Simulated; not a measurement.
# Th3P4 (I-43d): phonons and vibrational spectra, part 3 of 3

Wanted: phonon frequencies of Th3P4 (I-43d) and what follows from them.

DFT PBEsol, scalar-relativistic, plane waves, PAW.

So far. Step 3 (Relaxing to small forces for the phonons): The largest force component left is 0.34 meV/Å. The volume is held at 22.72 Å³/atom, so a pressure of -1.98 GPa remains at this level. Step 4 (Zone-centre response): Before it was imposed, the acoustic sum rule was missed by 2.7e-5 eV/Å². Small misses are needed for a sound result but don't prove that mesh and cutoff are converged. The lowest optical mode is real, 80.0 cm⁻¹.

The database entry behind the starting cell is an old determination (1939), so it need not match the best structure at ambient conditions.

## (5) Phonons on a q mesh (continued)

Interpolated from a 2×2×2 q mesh, with the LO-TO term (at Γ the limit along the path; where Γ stands inside the path, tables give the limit on arrival). The phonon branches at the labelled points (cm⁻¹):

| point | branch 1 | branch 2 | branch 3 | branch 4 | branch 39 | branch 40 | branch 41 | branch 42 |
| --- | --- | --- | --- | --- | --- | --- | --- | --- |
| Γ | 0 | 0 | 0 | 80 | 280 | 293 | 293 | 293 |
| H | 75 | 75 | 75 | 75 | 279 | 279 | 279 | 279 |
| N | 59 | 59 | 64 | 64 | 285 | 285 | 292 | 292 |
| Γ | 0 | 0 | 0 | 80 | 280 | 293 | 293 | 293 |
| P | 65 | 65 | 67 | 67 | 290 | 290 | 290 | 290 |
| H | 75 | 75 | 75 | 75 | 279 | 279 | 279 | 279 |
| jump to P | 65 | 65 | 67 | 67 | 290 | 290 | 290 | 290 |
| N | 59 | 59 | 64 | 64 | 285 | 285 | 292 | 292 |

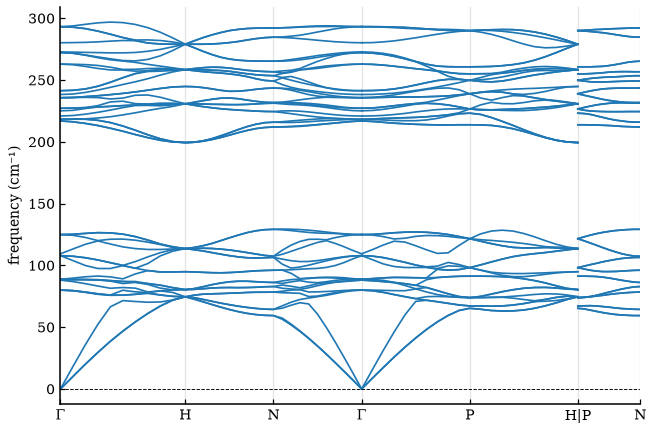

Phonon branches along the path.

The phonon density of states has structure finer than the step of the table below, so its rows give means over 20 cm⁻¹, whole bins alone (the curve runs from 2.5 to 298 cm⁻¹). Peaks (cm⁻¹: height): 77.5: 0.438, 87.5: 0.395, 127.5: 0.285, 212.5: 0.375, 232.5: 0.437, 257.5: 0.493, 292.5: 0.298.

Tetrahedra on a 10×10×10 mesh, mean over bins of 5 cm-1. Interpolated from a 2×2×2 q mesh. The phonon density of states by wavenumber; means over each step:

| wavenumber (cm⁻¹) | phonon density of states (1/cm⁻¹/cell) |
| --- | --- |
| 20 | 0.00597 |
| 40 | 0.0297 |
| 60 | 0.119 |
| 80 | 0.330 |
| 100 | 0.222 |
| 120 | 0.176 |
| 140 | 0.0178 |
| 160 | 0 |
| 180 | 0 |
| 200 | 0.0613 |
| 220 | 0.292 |
| 240 | 0.323 |
| 260 | 0.300 |
| 280 | 0.145 |

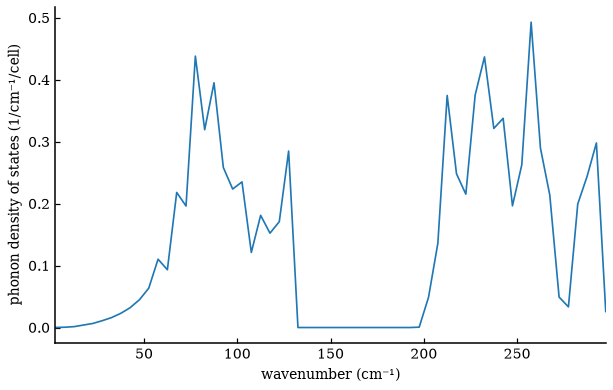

Phonon density of states, plotted against wavenumber.

The partial phonon density of states has structure finer than the step of the table below, so its rows give means over 20 cm⁻¹, whole bins alone (the curve runs from -10 to 316 cm⁻¹). Peaks (cm⁻¹: height): P 213.3: 0.325, 229.7: 0.442, 258.4: 0.429, 291.2: 0.288; Th 78.1: 0.377, 125.2: 0.239.

Phonopy on the run's constants, 9x9x9 mesh, Gaussian sigma 2.3 cm-1. Interpolated from a 2×2×2 q mesh. Partial phonon density of states against wavenumber; means over each step; values in 1/cm⁻¹/cell:

| wavenumber (cm⁻¹) | P | Th |
| --- | --- | --- |
| 0 | 3.5e-5 | 1.9e-4 |
| 20 | 9.4e-4 | 0.00569 |
| 40 | 0.00358 | 0.0256 |
| 60 | 0.00992 | 0.106 |
| 80 | 0.0151 | 0.317 |
| 100 | 0.00888 | 0.216 |
| 120 | 0.00433 | 0.176 |
| 140 | 1.9e-4 | 0.0114 |
| 160 | 0 | 0 |
| 180 | 0 | 0 |
| 200 | 0.0529 | 0.00363 |
| 220 | 0.286 | 0.0133 |
| 240 | 0.308 | 0.0114 |
| 260 | 0.297 | 0.00891 |
| 280 | 0.136 | 0.00485 |
| 300 | 0.0763 | 9.9e-4 |

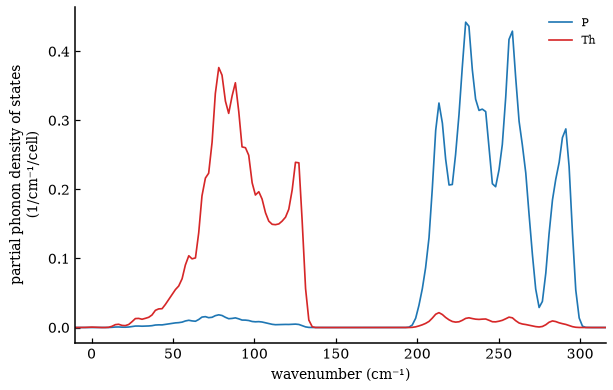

Partial phonon density of states, plotted against wavenumber.

Harmonic thermodynamic functions per atom, from the density of states. Interpolated from a 2×2×2 q mesh. Thermodynamic functions, by row:

| T (K) | F_vib (meV/atom) | S (J/mol-atom/K) | C_V (J/mol-atom/K) |
| --- | --- | --- | --- |
| 0 | 33.35 | 0 | 0 |
| 50 | 32.78 | 3.655 | 6.997 |
| 100 | 28.98 | 11.08 | 14.79 |
| 200 | 10.52 | 23.84 | 21.33 |
| 300 | -19.15 | 32.91 | 23.21 |
| 400 | -56.93 | 39.7 | 23.94 |

Harmonic mean-square displacement, third of the trace. Interpolated from a 2×2×2 q mesh. Mean square displacements, by row:

| T (K) | Th1 U_eq (Å²) | Th2 U_eq (Å²) | Th3 U_eq (Å²) | Th4 U_eq (Å²) | Th5 U_eq (Å²) | Th6 U_eq (Å²) | P7 U_eq (Å²) | P8 U_eq (Å²) | P9 U_eq (Å²) | P10 U_eq (Å²) | P11 U_eq (Å²) | P12 U_eq (Å²) | P13 U_eq (Å²) | P14 U_eq (Å²) |
| --- | --- | --- | --- | --- | --- | --- | --- | --- | --- | --- | --- | --- | --- | --- |
| 0 | 8.40e-4 | 8.40e-4 | 8.40e-4 | 8.40e-4 | 8.40e-4 | 8.40e-4 | 0.00242 | 0.00242 | 0.00242 | 0.00242 | 0.00242 | 0.00242 | 0.00242 | 0.00242 |
| 100 | 0.00174 | 0.00174 | 0.00174 | 0.00174 | 0.00174 | 0.00174 | 0.00299 | 0.00299 | 0.00299 | 0.00299 | 0.00299 | 0.00299 | 0.00299 | 0.00299 |
| 300 | 0.00477 | 0.00477 | 0.00477 | 0.00477 | 0.00477 | 0.00477 | 0.0061 | 0.0061 | 0.0061 | 0.0061 | 0.0061 | 0.0061 | 0.0061 | 0.0061 |
| 600 | 0.00945 | 0.00945 | 0.00945 | 0.00945 | 0.00945 | 0.00945 | 0.01158 | 0.01158 | 0.01158 | 0.01158 | 0.01158 | 0.01158 | 0.01158 | 0.01158 |

Symmetry leaves 3 wavevectors to solve. The lowest mode among them, the acoustic zeros apart, lies at q = (0, 0, -0.5) and is real, 59.4 cm⁻¹.

## (6) What came out

```yaml
space_group_after_relaxation_within_0p01_a: I-43d
volume_per_atom: 22.7 Å³
gap_on_the_k_mesh: 0.168 eV
highest_optical_mode_at_the_zone_centre_no_lo_to_term: 293 cm⁻¹
lowest_optical_zone_centre_mode: 80.0 cm⁻¹
lowest_mode_on_the_q_mesh_acoustic_modes_at_gamma_apart: 59.4 cm⁻¹
highest_frequency_on_the_path_or_at_a_solved_wavevector: 297 cm⁻¹
zero_point_energy_per_atom: 33.4 meV
heat_capacity_at_300_k: 23.2 J/(mol atoms K)
vibrational_entropy_at_300_k: 32.9 J/(mol atoms K)
debye_temperature_second_moment: 366 K
imaginary_modes_on_the_2x2x2_q_mesh: none
```

The structure is a minimum as far as tested: no mode is imaginary at the 3 irreducible wavevectors of the 2×2×2 mesh, and the softest away from the acoustic zeros lies at 59 cm⁻¹. Without the field, the optical modes at Γ span 80 to 293 cm⁻¹. The highest mode in this list at Γ, 293.2 cm⁻¹, is mostly motion of P (99 % of the kinetic energy). On the path and the mesh, the widest gap between branches runs from 129 to 199 cm⁻¹. The volume was held at that of the database entry and not relaxed, so the modes belong to a cell under -1.98 GPa at this level. The program warns that the interpolation holds no quadrupole term, so branches close to Γ can be off in this crystal. Spin-orbit coupling is left out, which can matter for the heavy elements here. A phonon run warned that its eigensolver left some bands unconverged in a pass. These are harmonic frequencies at zero temperature: anharmonic shifts, linewidths and thermal expansion are left out.

Wall times in the study that this comes from, which may hold more runs than are used here (PBEsol, Th3P4, 14 atoms, k-mesh 6×6×6, cutoff 420 eV), all on 1 × NVIDIA H100 80GB HBM3 with 5 threads of AMD EPYC 7R13 (Zen 3), shared host:

| run | q-mesh | runs | wall time |
| --- | --- | --- | --- |
| relaxation of atoms | – | 2 | 3.6 to 8 s each |
| DFPT phonons | – | 1 | 12 s |
| DFPT phonons | 2×2×2 | 1 | 88 s |

[Logs are printed without paths, hosts, clocks, repeated set-up lines and the standing remarks that a program may print on its own settings, such as how far it seeks lower states.]

[Hosts, paths, dates, database ids (printed as entryN), source tags and the programs' standing remarks are cut or masked in the printed files.]
